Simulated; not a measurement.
# Charge state +1 of Li_i (void) in Al2O3 (R-3c)

How does the lattice of Al2O3 (R-3c) respond to Li_i (void) at charge +1, and which states lie at the filling edge? The model is a cell of 80 host atoms with 1 Li put in.

Main program and level: unnamed code; plane-wave PAW DFT, PBEsol; relaxation and single points of a defect supercell at fixed charge in a uniform background.

### 1. The starting structure

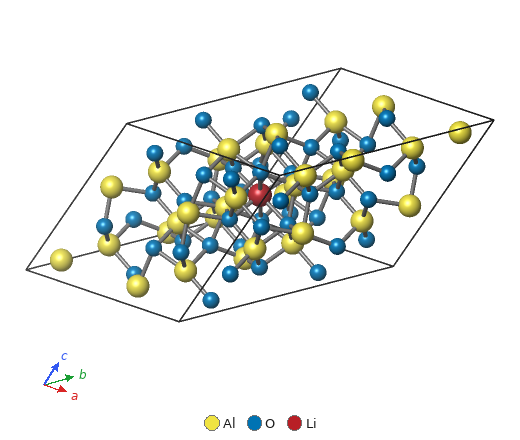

The starting structure, seen slightly off an axis (aluminium yellow, oxygen blue, lithium red). Bonds to atoms that aren't drawn are left out.

The cell holds 81 atoms: 32 Al, 48 O and 1 Li. Cell: a = 10.278 Å, b = 10.278 Å, c = 10.278 Å, α = 55.3°, β = 55.3°, γ = 55.3°. It derives from Al2O3 (space group R-3c). Nearest the centre at fractional (0.495, 0.496, 0.009): Li81 at 0.00 Å, Al63 at 1.93 Å, Al12 at 1.93 Å, O47 at 1.93 Å, O10 at 1.93 Å, O59 at 1.98 Å, O28 at 1.98 Å, O75 at 2.04 Å. The cell carries charge +1.

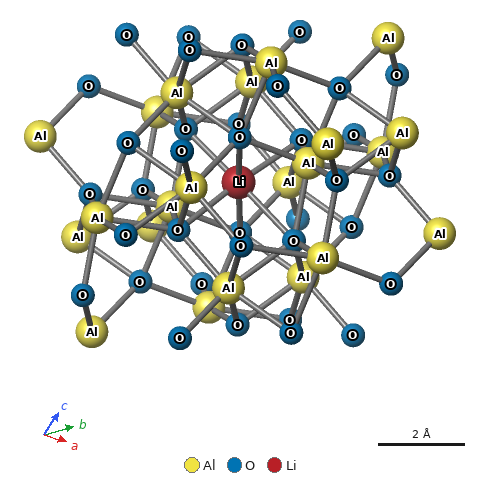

The atoms within 5 Å of the centre.

Coordinates:

```xyz
81
Lattice="4.7733 2.7559 8.6752 -4.7733 2.7559 8.6752 0.0000 -5.5117 8.6752" Properties=species:S:1:pos:R:3 pbc="T T T"
Al    0.0000    0.0000    8.4317
Al    0.0000    0.0000   11.0876
Al    0.0000    0.0000    1.9253
Al    0.0000    0.0000    4.5811
O     0.9268   -1.3779    5.4220
O     1.6567    0.1137    7.5908
O    -1.6567   -0.1137    5.4220
O     0.7299    1.4916    5.4220
O    -0.7299   -1.4916    7.5908
O    -0.9268    1.3779    7.5908
Al    0.0000   -2.7559   12.7694
Al    0.0000   -2.7559   15.4252
Al    0.0000   -2.7559    6.2629
Al    0.0000   -2.7559    8.9188
O     0.9268   -4.1338    9.7597
O     1.6567   -2.6422   11.9285
O    -1.6567   -2.8696    9.7597
O     0.7299   -1.2642    9.7597
O    -0.7299   -4.2475   11.9285
O    -0.9268   -1.3779   11.9285
Al   -2.3867    1.3779   12.7694
Al   -2.3867    1.3779   15.4252
Al   -2.3867    1.3779    6.2629
Al   -2.3867    1.3779    8.9188
O    -1.4598    0.0000    9.7597
O    -0.7299    1.4916   11.9285
O    -4.0434    1.2642    9.7597
O    -1.6567    2.8696    9.7597
O    -3.1166   -0.1137   11.9285
O    -3.3135    2.7559   11.9285
Al   -2.3867   -1.3779   17.1070
Al   -2.3867   -1.3779   19.7628
Al   -2.3867   -1.3779   10.6005
Al   -2.3867   -1.3779   13.2564
O    -1.4598   -2.7559   14.0973
O    -0.7299   -1.2642   16.2661
O    -4.0434   -1.4916   14.0973
O    -1.6567    0.1137   14.0973
O    -3.1166   -2.8696   16.2661
O    -3.3135    0.0000   16.2661
Al    2.3867    1.3779   12.7694
Al    2.3867    1.3779   15.4252
Al    2.3867    1.3779    6.2629
Al    2.3867    1.3779    8.9188
O     3.3135    0.0000    9.7597
O     4.0434    1.4916   11.9285
O     0.7299    1.2642    9.7597
O     3.1166    2.8696    9.7597
O     1.6567   -0.1137   11.9285
O     1.4598    2.7559   11.9285
Al    2.3867   -1.3779   17.1070
Al    2.3867   -1.3779   19.7628
Al    2.3867   -1.3779   10.6005
Al    2.3867   -1.3779   13.2564
O     3.3135   -2.7559   14.0973
O     4.0434   -1.2642   16.2661
O     0.7299   -1.4916   14.0973
O     3.1166    0.1137   14.0973
O     1.6567   -2.8696   16.2661
O     1.4598    0.0000   16.2661
Al    0.0000    2.7559   17.1070
Al    0.0000    2.7559   19.7628
Al    0.0000    2.7559   10.6005
Al    0.0000    2.7559   13.2564
O     0.9268    1.3779   14.0973
O     1.6567    2.8696   16.2661
O    -1.6567    2.6422   14.0973
O     0.7299    4.2475   14.0973
O    -0.7299    1.2642   16.2661
O    -0.9268    4.1338   16.2661
Al    0.0000    0.0000   21.4446
Al    0.0000    0.0000   24.1004
Al    0.0000    0.0000   14.9382
Al    0.0000    0.0000   17.5940
O     0.9268   -1.3779   18.4349
O     1.6567    0.1137   20.6037
O    -1.6567   -0.1137   18.4349
O     0.7299    1.4916   18.4349
O    -0.7299   -1.4916   20.6037
O    -0.9268    1.3779   20.6037
Li   -0.0052    2.6795    8.6753
```

Known beforehand: the electronic dielectric constant, (3.29, 3.29, 3.26), and the static one, (9.66, 9.66, 11.75), from a response run on this crystal (DFPT, PBEsol) at that run's own cell.

The cell's shortest repeat is 9.5 Å.

### 2. Relaxation, PBEsol

Each atom starts 0.05 Å or so off its site in a random direction. Forces are taken at one point at (¼, ¼, ¼). The cell holds 1 electron fewer than the neutral one, with a uniform background that keeps it neutral on the whole.

qp1.relax/input.yaml reads:

```yaml
crystal:
  lattice:
    - [2.38665266, 1.37793456, 4.33762254]
    - [-2.38665266, 1.37793456, 4.33762254]
    - [0.0, -2.75586912, 4.33762254]
  atoms:
    - { symbol: Al, position: [0.6479532, 0.6479532, 0.6479532] }
    - { symbol: Al, position: [0.8520468, 0.8520468, 0.8520468] }
    - { symbol: Al, position: [0.1479532, 0.1479532, 0.1479532] }
    - { symbol: Al, position: [0.3520468, 0.3520468, 0.3520468] }
    - { symbol: O, position: [0.44416831, 0.05583169, 0.75] }
    - { symbol: O, position: [0.94416831, 0.25, 0.55583169] }
    - { symbol: O, position: [0.05583169, 0.75, 0.44416831] }
    - { symbol: O, position: [0.75, 0.44416831, 0.05583169] }
    - { symbol: O, position: [0.25, 0.55583169, 0.94416831] }
    - { symbol: O, position: [0.55583169, 0.94416831, 0.25] }
  supercell: [2, 2, 2]
  defects:
    - { interstitial: { symbol: Li, position: [0.494839, 0.495925, 0.009237] } }
total_charge: 1
basis:
  ecutwfc: 420
  xc_grid: 2
hamiltonian:
  xc: pbesol
  pseudopotentials: { kind: paw, paw: { folder: soft_1 }, xc_functional: pbe }
kpoints:
  mp_grid: { grid: [1, 1, 1], shift: [0.25, 0.25, 0.25] }
scf:
  occupations: { method: fixed }
  max_iter: 80
output:
  forces: true
  charged_corrections: { epsilon: [3.29, 3.29, 3.26], static_epsilon: [9.66, 9.66, 11.75] }
relax:
  f_tol: 0.02
  max_steps: 80
  random_displacement: { amplitude: 0.05, seed: 5484 }
checkpoint:
  write: "../qp1.relax.run"
  compress: false
  write_wavefunctions: true
  write_every: 100000
```

Run with:

```sh
> dft run input.yaml --threads 4 --pin off --max-ram 7536MiB --backend cpu --events-out ev --progress --plain --runs-dir out
```

Numbers of over 12 decimals in the logs are rounded to 6 here.

The log of the run:

```text
[... repeated set-up lines and file paths are left out, and long positions are rounded to six places ...]
Engine: dft, aarch64-unknown-linux-gnu
Pseudopotentials: kind: paw
Pseudopotential: Al, paw, valence charge 3, recommended cutoff 420 eV (normal), soft_1/Al.paw
Pseudopotential: O, paw, valence charge 6, recommended cutoff 420 eV (normal), soft_1/O.paw
Pseudopotential: Li, paw, valence charge 3, recommended cutoff 420 eV (normal), soft_1/Li.paw
Functional definition: PBEsol
  exchange = pbesol_x
  correlation = pbesol_c
Crystal: 81 atoms, lattice volume = 684.717 Å³
Basis set: ecut = 420 eV, 13355 PW (Γ), exchange–correlation on 144×144×144 points (8 copies of the dense FFT grid, shifted against one another)
Bands: 274, of which v1, the nominal top of the filled ones, is band 193 counted from 1 (192 counted from 0)
Symmetry: 1 space group operations
k-points: 1
Non-local potential: Al, projectors of the file, l = 0: 2, l = 1: 2, l = 2: 1
Non-local potential: O, projectors of the file, l = 0: 2, l = 1: 2, l = 2: 1
Non-local potential: Li, projectors of the file, l = 0: 3, l = 1: 2, l = 2: 1
PAW form: soft (Blöchl's): semilocal exchange-correlation on the pseudo side does not see the compensation charge
PAW frozen core: Al, regenerated for the run's functional, and the local potential with it (the file was generated under x = pbe(κ = 0.804, μ = 0.219515), c = pbe(β = 0.066725))
PAW frozen core: O, regenerated for the run's functional, and the local potential with it (the file was generated under x = pbe(κ = 0.804, μ = 0.219515), c = pbe(β = 0.066725))
PAW one-centre angular grid: Al, 110 points (default); XC on 64 Gauss nodes
PAW one-centre angular grid: O, 110 points (default); XC on 64 Gauss nodes
PAW one-centre angular grid: Li, 110 points (default); XC on 64 Gauss nodes
Initial density: superposition of atomic densities (chi_scale 0.1, normalization cell, long waves kept (reshape's long-wave potential 0.21 eV rms))
Initial wavefunctions: pseudopotential atomic-orbital guess
Functional: x = pbesol(κ = 0.804, μ = 0.123457), c = pbesol(β = 0.046)
SCF iter   1: F=—  HF=-44069.807142 eV  |F-HF|=—  |Δ(HF+E_count)|=         —  Δρ=1.22e-1  dr2=9.80e1  ethr=3.10e-3  ⟨swp⟩=5.0  Hψ=893  notcnv=0  defer=78
preconditioner: auto → Resta (q_TF=auto, 2.480 Å⁻¹)  ε∞=3.3  [insulator: Δε(μ)=6.834 eV  Ē_g=18.342 eV  n_scr=174 (ndim 8)  ℏωp=27.8 eV  f_vac=0.000  ε∞_Penn≈3.3]
SCF iter   2: F=—  HF=-44042.975854 eV  |F-HF|=—  |Δ(HF+E_count)|=    2.68e1  Δρ=4.23e-2  dr2=6.75e0  ethr=3.10e-3  ⟨swp⟩=3.0  Hψ=482  notcnv=0  defer=79
SCF iter   3: F=—  HF=-44041.424350 eV  |F-HF|=—  |Δ(HF+E_count)|=    1.55e0  Δρ=2.09e-2  dr2=1.84e0  ethr=1.75e-3  ⟨swp⟩=3.0  Hψ=202  notcnv=0  defer=79
SCF iter   4: F=—  HF=-44041.076873 eV  |F-HF|=—  |Δ(HF+E_count)|=   3.47e-1  Δρ=1.73e-3  dr2=1.26e-2  ethr=4.78e-4  ⟨swp⟩=3.0  Hψ=490  notcnv=0  defer=79
SCF iter   5: F=—  HF=-44041.083929 eV  |F-HF|=—  |Δ(HF+E_count)|=   7.06e-3  Δρ=1.10e-3  dr2=5.83e-3  ethr=3.26e-6  ⟨swp⟩=2.0  Hψ=469  notcnv=0  defer=79
SCF iter   6: F=—  HF=-44041.083363 eV  |F-HF|=—  |Δ(HF+E_count)|=   5.66e-4  Δρ=2.11e-4  dr2=2.92e-4  ethr=1.51e-6  ⟨swp⟩=2.0  Hψ=393  notcnv=0  defer=79
SCF iter   7: F=—  HF=-44041.083431 eV  |F-HF|=—  |Δ(HF+E_count)|=   6.83e-5  Δρ=6.67e-5  dr2=3.07e-5  ethr=7.55e-8  ⟨swp⟩=2.0  Hψ=343  notcnv=0  defer=79
SCF iter   8: F=—  HF=-44041.083442 eV  |F-HF|=—  |Δ(HF+E_count)|=   1.05e-5  Δρ=4.68e-5  dr2=1.03e-5  ethr=2.59e-9  ⟨swp⟩=4.0  Hψ=805  notcnv=0
SCF iter   9: F=-44041.083440 eV  HF=-44041.083440 eV  |F-HF|=5.20e-8  |Δ(HF+E_count)|=   2.11e-6  Δρ=8.19e-6  dr2=3.01e-7  ethr=2.59e-9  ⟨swp⟩=4.0  Hψ=687  notcnv=0
SCF 1 converged in 9 iterations: F = -44041.083440 eV  dr2 = 3.01e-7
  greatest PAW one-centre occupation: 1.001 electrons in one spin orbital (limit 2), on the Li atom at site 80 (counted from 0), in its partial waves of l = 0
relax step   1: F+E_penalty+E_count = -44041.08343953 eV  Δ(F+E_penalty+E_count) = +0.000e0 eV  max|allowed force component| = 5.457e0 eV/Å  Δτ_max = 0.0000 Å  (9 SCF iters, dr2 threshold 1.00e-5 eV, accepted)
[... the SCF cycles and remarks between the steps are left out from here to the last step ...]
relax step   2: F+E_penalty+E_count = -44043.27997789 eV  Δ(F+E_penalty+E_count) = -2.197e0 eV  max|allowed force component| = 3.217e0 eV/Å  Δτ_max = 0.0881 Å  (6 SCF iters, dr2 threshold 1.00e-4 eV, accepted)
relax step   3: F+E_penalty+E_count = -44044.47158254 eV  Δ(F+E_penalty+E_count) = -1.192e0 eV  max|allowed force component| = 5.762e-1 eV/Å  Δτ_max = 0.1149 Å  (6 SCF iters, dr2 threshold 1.00e-4 eV, accepted)
relax step   4: F+E_penalty+E_count = -44044.50877482 eV  Δ(F+E_penalty+E_count) = -3.719e-2 eV  max|allowed force component| = 6.000e-2 eV/Å  Δτ_max = 0.0305 Å  (4 SCF iters, dr2 threshold 2.07e-5 eV, accepted)
SCF iter   1: F=—  HF=-44044.508638 eV  |F-HF|=—  |Δ(HF+E_count)|=         —  Δρ=1.36e-4  dr2=1.27e-4  ethr=1.93e-7  ⟨swp⟩=4.0  Hψ=536  notcnv=0  defer=79
SCF iter   2: F=—  HF=-44044.508607 eV  |F-HF|=—  |Δ(HF+E_count)|=   3.17e-5  Δρ=7.22e-5  dr2=3.53e-5  ethr=3.30e-8  ⟨swp⟩=1.0  Hψ=282  notcnv=0  defer=79
SCF iter   3: F=—  HF=-44044.509069 eV  |F-HF|=—  |Δ(HF+E_count)|=   4.62e-4  Δρ=2.47e-5  dr2=3.14e-6  ethr=9.14e-9  ⟨swp⟩=2.0  Hψ=390  notcnv=0  defer=78
SCF iter   4: F=—  HF=-44044.509069 eV  |F-HF|=—  |Δ(HF+E_count)|=   6.69e-7  Δρ=6.83e-6  dr2=2.43e-7  ethr=8.12e-10  ⟨swp⟩=3.0  Hψ=369  notcnv=0  defer=78
SCF iter   5: F=-44044.509069 eV  HF=-44044.509069 eV  |F-HF|=3.38e-9  |Δ(HF+E_count)|=   2.70e-8  Δρ=1.28e-6  dr2=9.60e-9  ethr=2.59e-11  ⟨swp⟩=4.0  Hψ=770  notcnv=0
SCF 5 converged in 5 iterations: F = -44044.509069 eV  dr2 = 9.60e-9
relax step   5: F+E_penalty+E_count = -44044.50906853 eV  Δ(F+E_penalty+E_count) = -2.937e-4 eV  max|allowed force component| = 1.344e-3 eV/Å  Δτ_max = 0.0026 Å  (5 SCF iters, accepted)
NSCF: frozen V_eff on 1 k-points
the band table was solved once a step of the walk had ended and its energy, with any forces and stress, was formed, with the checks that follow a solve (1439 applications of the Hamiltonian). They found nothing against the state; [...]
SCF converged after 5 iterations
Free energy (F): -44044.509069 eV
Harris-Foulkes:  -44044.509069 eV  (|F-HF|=3.38e-9)
Internal energy: -44044.509069 eV  (E = F + TS)
E sigma→0 (E₀):  -44044.509069 eV
Fermi energy:    7.528050 eV
--- Per-component energies (eV) ---
  E_band       = 410.233592
  E_kinetic    = 9101.818770
  E_local      = -15739.875721  (includes V_loc(G=0)·N_el)
  E_nonlocal   = 2806.346125
  E_hartree    = 5950.691591
  E_xc         = -4682.514538
  E_vxc        = -5417.813518  (∫ρ·V_xc dr)
  E_paw        = -22200.972226  (= ΣΔE_a)
  E_vpaw       = -2241.663521  (= ΣTr[D̂ρ^β])
  E_aug_tail   = 0.038316  (compensation charges beyond the density's cutoff)
  E_ewald      = -19282.347656
  E_core_change = 2.306270  (= ΣΔE_core)
  E_smearing   = -0.000000  (= −TS)
  E_closure    = 0.000000  (closes the sum)
  E_deformation_potential = 18.797453  (in the stress; not in F)
  Σ components = -44044.509069   (vs F -44044.509069, Δ=0.00e0)
--- Forces (eV/Å), atoms counted from 1 ---
  atom   1  Al     0.00044107    -0.00025130    -0.00039886
  atom   2  Al     0.00011989     0.00021237    -0.00047576
  [... 7 atoms left out ...]
  atom  10  O      0.00026555     0.00017858     0.00017015
  [... 1 atom left out ...]
  atom  12  Al    -0.00072783    -0.00035107    -0.00017338
  [... 15 atoms left out ...]
  atom  28  O      0.00046743     0.00063195     0.00026190
  [... 7 atoms left out ...]
  atom  36  O     -0.00000339    -0.00021352     0.00052326
  [... 10 atoms left out ...]
  atom  47  O     -0.00030394     0.00024282    -0.00059131
  [... 11 atoms left out ...]
  atom  59  O      0.00018545    -0.00079878     0.00006252
  [... 3 atoms left out ...]
  atom  63  Al     0.00002559    -0.00055331     0.00018786
  [... 11 atoms left out ...]
  atom  75  O     -0.00007725    -0.00038429     0.00050368
  [... 5 atoms left out ...]
  atom  81  Li     0.00067339     0.00134411     0.00011189
  max |Σ_I F_I| component: 3.64e-5 eV/Å
--- Charged-cell corrections in eV (Makov–Payne, q = +1.000 e, ε = [9.660, 9.660, 11.750]) ---
  F (periodic)     = -44044.509069  (uncorrected; the corrections below are reported, never added to it)
  E_corr1          = +0.228800  (monopole, q²α_M/2ε̄L, of the cell on which ε is isotropic)
  F Makov-Payne    = -44044.280269  (F + E_corr1; no measured alignment; for a localised charge, not one spread in a band: unchecked)
  no potential alignment in this run, which stands beside a crystal: run the host's input off dft write-host-input, and read the two finished runs by dft place-levels (neither reads a slab, a wire or a sheet, whose cell leaves a vacuum)
--- Band table (eV) ---
  k-point 0: bands = ["-34.5292", "-11.4675", "-10.9522", "-10.5697", [... 266 left out ...] "20.6908", "20.6908", "20.6981", "20.7415"]
--- Relaxed structure (5 steps of the walk, 5 accepted, 0 SCFs on fresh bases) ---
  F+E_penalty+E_count = -44044.50906853 eV   max|allowed force component| = 1.344e-3 eV/Å
  atoms:
    - { symbol: Al, position: [0.322507, 0.322564, 0.325348] }
    - { symbol: Al, position: [0.426802, 0.425237, 0.425469] }
    [... 7 atoms left out ...]
    - { symbol: O, position: [0.285014, 0.468821, 0.119498] }
    [... 1 atom left out ...]
    - { symbol: Al, position: [0.418128, 0.416846, 0.917150] }
    [... 15 atoms left out ...]
    - { symbol: O, position: [0.380872, 0.715049, 0.030291] }
    [... 7 atoms left out ...]
    - { symbol: O, position: [0.470087, 0.619186, 0.784059] }
    [... 10 atoms left out ...]
    - { symbol: O, position: [0.531246, 0.379613, 0.215361] }
    [... 11 atoms left out ...]
    - { symbol: O, position: [0.620453, 0.283760, 0.969127] }
    [... 3 atoms left out ...]
    - { symbol: Al, position: [0.583223, 0.581954, 0.082247] }
    [... 11 atoms left out ...]
    - { symbol: O, position: [0.716311, 0.529978, 0.879919] }
    [... 5 atoms left out ...]
    - { symbol: Li, position: [0.500624, 0.499400, -0.000251] }
```

Run time: 43 s. Hardware: 4 threads of Arm Neoverse V1, shared host; peak memory 1.4 GiB.

Relaxation path:

```tsv
step	energy less that of the first step (eV)	largest force component (eV/Å)
1	0.0000	5.4575
2	-2.1965	3.2171
3	-3.3881	0.5762
4	-3.4253	0.0600
5	-3.4256	0.0013
```

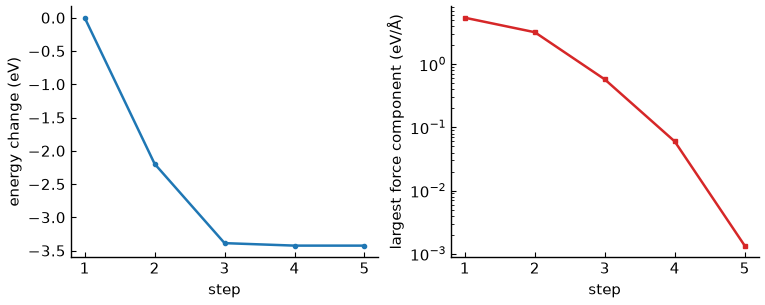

Energy and largest force along the relaxation.

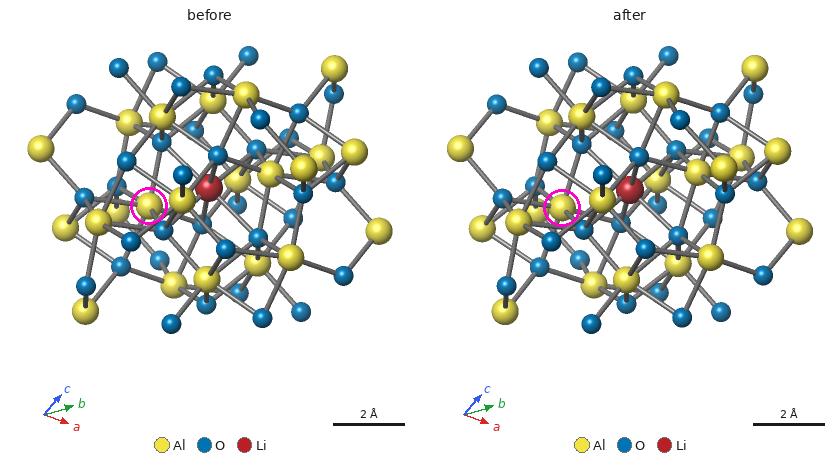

Before and after: the atoms that start within 5 Å of the centre. Al12, which moves most, is ringed if it is among them.

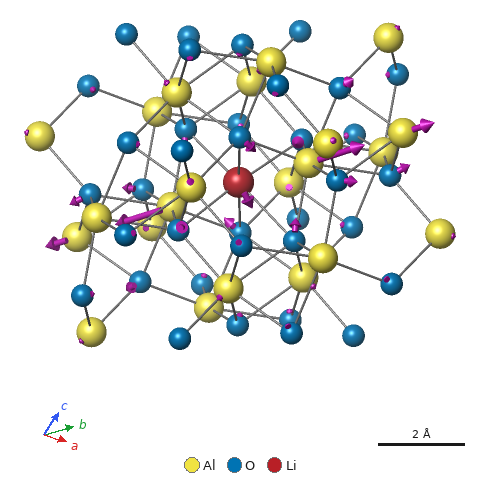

Displacements in the relaxation from the typed sites near the centre, exaggerated, the mean shift taken out; the longest in the cell stands for 0.22 Å.

The atoms that moved most (Å, from the sites as typed, ahead of the random displacement, the mean shift of all atoms taken out):

```tsv
atom	dx	dy	dz	length
Al12	0.000	-0.001	-0.223	0.223
Al63	0.000	-0.001	0.223	0.223
Al64	0.000	-0.001	0.105	0.105
Al11	0.000	-0.001	-0.105	0.105
Li81	0.005	0.075	0.000	0.075
O36	0.012	-0.058	-0.013	0.061
O75	-0.044	-0.040	0.012	0.060
O28	0.056	-0.019	0.012	0.060
```

The largest force component ends at 0.0013 eV/Å, within the tolerance of 0.02 eV/Å. The energy fell by 3.43 eV, counted from the randomly displaced start.

Neighbours of Li81 at the end:

```tsv
atom	distance (Å)
O10	1.943
O28	1.943
O47	1.943
O59	1.943
O36	1.943
O75	1.943
Al12	2.148
Al63	2.148
```

(Continued in part 2 of 2.)

[Logs are printed without paths, hosts, clocks, repeated set-up lines and the standing remarks that a program may print on its own settings, such as how far it seeks lower states.]

[Hosts, paths, dates, database ids (printed as entryN), source tags and the programs' standing remarks are cut or masked in the printed files.]

[A defect's name tells the site on which it was built; relaxed atoms can leave that site.]

[For some hosts the program warned that the k-mesh of the response run may be too coarse for force constants and the static dielectric constant; such warnings are not shown here.]
